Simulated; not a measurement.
# O_C in SiC (P6_3mc): charge-transition levels and formation energies, part 2 of 2

Wanted: the transition levels of a substitutional impurity in SiC (P6_3mc), from a cell of 108 host atoms with 1 C taken out and 1 O put in.

Place-levels on r2SCAN runs: charge-transition levels and formation energies with image-charge correction and potential alignment at the atomic sites; PAW set soft_1.

So far: Starting point; What was run first; Levels against the band edges, r2SCAN.

## Step 3: Levels against the band edges, r2SCAN (continued)

Levels between the charges placed, in eV above the valence top:

```tsv
	gap (eV)	(+2/+1)	(+1/0)	(0/−1)
r2SCAN	2.37	1.58	2.06	2.41
```

Corrections by state:

```tsv
charge	moment (μB)	image terms and alignment (eV)	band filling (eV)	ε used	over the lowest of its charge, as the program ranks them, band filling apart (eV)
+2	0.0	0.634	-	principal values (10.43, 10.43, 10.95)	0.000
+1	1.0	0.173	-	principal values (10.43, 10.43, 10.95)	0.000
0	0.0	0.000	-	-	0.000
−1	1.0	0.044	-0.349	principal values (10.43, 10.43, 10.95)	0.000
0	2.0	0.000	-	-	0.410
```

The charged structures listed were also run neutral, and place-levels reads from each pair, by the potential or the spins, how wide the charge is by which they differ; that can be the carrier of either run.

```tsv
charge	rms radius (Å)	spread where it is widest against the cell (Å)	wide from (Å)	reading
+2	3.6	2.04	1.39	wide
+1	3.6	1.79	1.39	wide
−1	6.7	3.27	1.39	wide
```

The neutral runs of these pairs need not share the spin of the lowest neutral state, and very wide values only mean spread over the cell.

From the program's caveats on the states, each cut to its opening words:

- charge +2: it parts from the run at its places by a charge that spreads by about 2 Å along one vector (1.4 Å or more is wide), by its potential at epsilon [7.09, 7.09, [...]
- charge +1 (1 μB): it parts from the run at its places by a charge that spreads by about 1.8 Å along one vector (1.4 Å or more is wide), by the spins about the atoms, where the [...]
- charge +1 (1 μB), −1 (1 μB), 0 (2 μB): flagged: stability check not made
- charge −1 (1 μB): it parts from the run at its places by a charge that spreads by about 3.3 Å along one vector (1.4 Å or more is wide), by its potential at epsilon [7.09, 7.09, [...]
- charge −1 (1 μB): a band-filling correction moves a carrier to the host's band edge, which changes its energy by -0.349 eV
- charge −1 (1 μB): its alignment with the host at atomic sites is doubtful: the mean over the far sites moves by -0.1131 eV from their farther parts to their nearer, more than [...]
- charge −1 (1 μB): the host's ions (past the first shell or, of a walk that freed a part, those that it held) aren't shown at rest: they stand up to 0.047 Å off their sites, 0.24 [...]
- charge −1 (1 μB): its sublattices stand up to 0.0082 Å off the host's, which by the two runs' forces adds about +0.02 eV to its energy against the host's, and moves the band [...]
- charge −1 (1 μB): its moments are held at its close (magnetization.spin_locking), by a field of 0.023 eV a Bohr magneton, and its energy and levels are of the state that this [...]
- charge 0 (2 μB): its alignment with the host at atomic sites is doubtful: the mean over the far sites moves by -0.0677 eV from their farther parts to their nearer, more than [...]
- charge 0 (2 μB): its moments are held at its close (magnetization.spin_locking), by a field of 0.211 eV a Bohr magneton, and its energy and levels are of the state that this [...]

The host's formation energy from the elements is -0.356 eV per atom; it sets how far the chemical potentials can move.

Limit set by the element alone; other compounds of these elements are not counted. Chemical potentials from the elements' reference states: C 0.00 eV, Si -0.71 eV, O 0.00 eV. Formation energy by charge state (C-rich; gap 2.37 eV):

```tsv
charge	at valence top (eV)	at conduction bottom (eV)	correction included (eV)
+2	-3.20	1.54	0.63
+1	-1.61	0.75	0.17
0	0.45	0.45	0.00
−1	2.86	0.49	-0.31
```

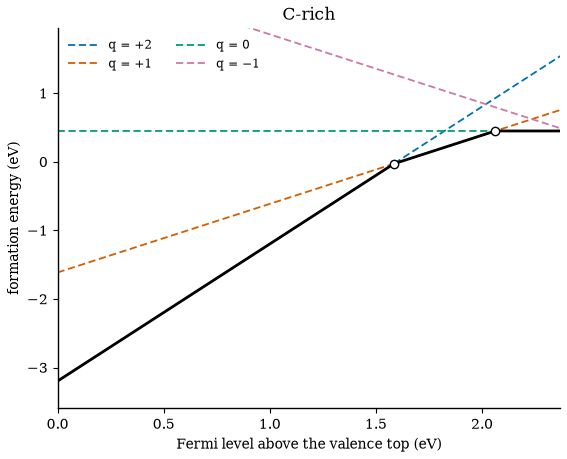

Formation energy against Fermi level; the thick line follows the lowest charge state and circles mark the transition levels.

Limit set by the element alone; other compounds of these elements are not counted. Chemical potentials from the elements' reference states: Si 0.00 eV, C -0.71 eV, O 0.00 eV. Formation energy by charge state (Si-rich; gap 2.37 eV):

```tsv
charge	at valence top (eV)	at conduction bottom (eV)	correction included (eV)
+2	-3.91	0.83	0.63
+1	-2.33	0.04	0.17
0	-0.26	-0.26	0.00
−1	2.14	-0.23	-0.31
```

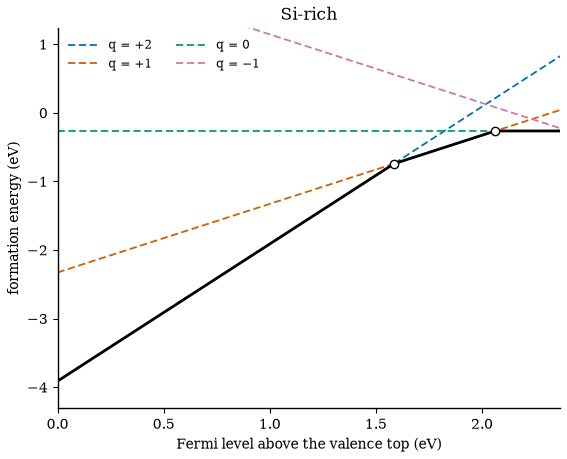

Formation energy against Fermi level; the thick line follows the lowest charge state and circles mark the transition levels.

## Step 4: The same at the relaxations' own k-points

The relaxations' own energies give the levels at their sampling, for comparison.

Contents of levels.relax_mesh.yaml:

```yaml
host:
  run: host.relax.run
states: [qm1_M1.relax.run, q0.relax.run, qp1_M1.relax.run, qp2.relax.run, q0_M2.relax.run]
chemical_potentials:
  C:
    energy: -251.553391
    dataset: "<sha256 of the dataset>"
  O:
    energy: -565.989614
    dataset: <sha256 of the dataset>
```

The run is started by

```bash
$ dft place-levels levels.relax_mesh.yaml -- --threads 4 --pin off --max-ram 15073MiB
```

What it wrote:

```text
(+2/+1) 1.646 eV above the valence edge, 0.732 eV under the conduction edge
(+1/0) 2.125 eV above the valence edge, 0.253 eV under the conduction edge
[...]
formation energy of charge +2: -3.138 eV with the Fermi level at the valence edge
formation energy of charge +1: -1.492 eV with the Fermi level at the valence edge
formation energy of charge 0: +0.633 eV with the Fermi level at the valence edge
formation energy of charge -1: +3.054 eV with the Fermi level at the valence edge
  edges by r2scan, gap 2.378 eV; the host is sampled to repeats of 16.00 Å
[... the lines on each state left out ...]
```

It took 0.17 s on 4 threads of Intel Xeon Platinum 8488C (Sapphire Rapids), shared host.

Levels between neighbouring charges, in eV above the valence top:

```tsv
	gap (eV)	(+2/+1)	(+1/0)	(0/−1)
one point at (¼, ¼, ¼)	2.38	1.65	2.12	2.42
a 2×2×2 shifted mesh	2.37	1.58	2.06	2.41
```

Going from one point at (¼, ¼, ¼) to a 2×2×2 shifted mesh moves the levels that carry no band-filling term by up to 0.06 eV and formation energies against the elements by up to 0.20 eV; band-filling terms, which differ between samplings, are in these energies.

## Step 5: Outcome

| Quantity | Value |
| --- | --- |
| gap of the host | 2.37 eV (r2SCAN) |
| level (plus 2/plus 1) | 1.58 eV above the valence top |
| level (plus 1/0) | 2.06 eV above the valence top |
| level (0/minus 1) | 2.41 eV above the valence top, past the conduction bottom (2.76 eV above the valence top without the band-filling term) |
| lowest of the charges placed, just above the valence top (0.02 eV) | +2 |
| lowest of the charges placed, just below the conduction bottom (0.02 eV) | 0 |
| lowest formation energy at mid-gap of the charges run, C-rich | -0.83 eV |
| lowest formation energy at mid-gap of the charges run, Si-rich | -1.54 eV |

Of the charges placed (−1, 0, +1 and +2), the lowest changes at 1.58 eV (+2/+1) and 2.06 eV (+1/0) above the valence top, in a gap of 2.37 eV. Charges above +2 were not placed, so these runs say nothing of levels that involve them. States placed: +2 at 0 μB; +1 at 1 μB; 0 at 0 μB and 2 μB; −1 at 1 μB. Other spin states or structures, where not listed, weren't placed. The program finds carriers beyond a band edge of the host and adds a band-filling term at charge −1 (-0.35 eV); steps to such a charge show no bound level, and a defect level inside a band would be read the same way. O is taken at its element; compounds, which aren't counted here, bound the chemical potentials and would shift these formation energies. The lowest formation energy (Si-rich) is negative across the gap, so the defect would form by itself: these chemical potentials lie beyond what competing compounds allow, or the host is unstable against it. Going from one point at (¼, ¼, ¼) to a 2×2×2 shifted mesh moves the levels that carry no band-filling term by up to 0.06 eV and formation energies against the elements by up to 0.20 eV; band-filling terms, which differ between samplings, are in these energies. The program doubts the alignment of potentials for at least one state, a sign that the cell is small. Keep in mind: r2SCAN makes the gap too small and tends to spread out bound carriers; where a gas molecule sets a chemical potential or the host's formation energy, its binding is uncorrected; force components of up to 0.25 eV/Å remain in a run at the final settings.

Comparison with the measured values:

| quantity | measured | r2SCAN |
| --- | --- | --- |
| band gap (least gap of the host) (eV) | 3.03 | 2.37 (-0.66 eV) |

Measured values from arxiv:1806.04908 (2018).

**Verdict.** The band gap is off by -0.66 eV: a clear miss. Local and semilocal functionals usually give gaps below the measured ones. Zero-point and thermal motion shift the measured gap.

[Logs are printed without paths, hosts, clocks, repeated set-up lines and the standing remarks that a program may print on its own settings, such as how far it seeks lower states.]

[Hosts, paths, dates, database ids (printed as entryN), source tags and the programs' standing remarks are cut or masked in the printed files.]

[Where a table of states has a column of steps, it counts the stored structures, which are thinned; the runs took as many ionic steps or more.]

[A defect's name tells the site on which it was built; relaxed atoms can leave that site.]

[For some hosts the program warned that the k-mesh of the response run may be too coarse for force constants and the static dielectric constant; such warnings are not shown here.]
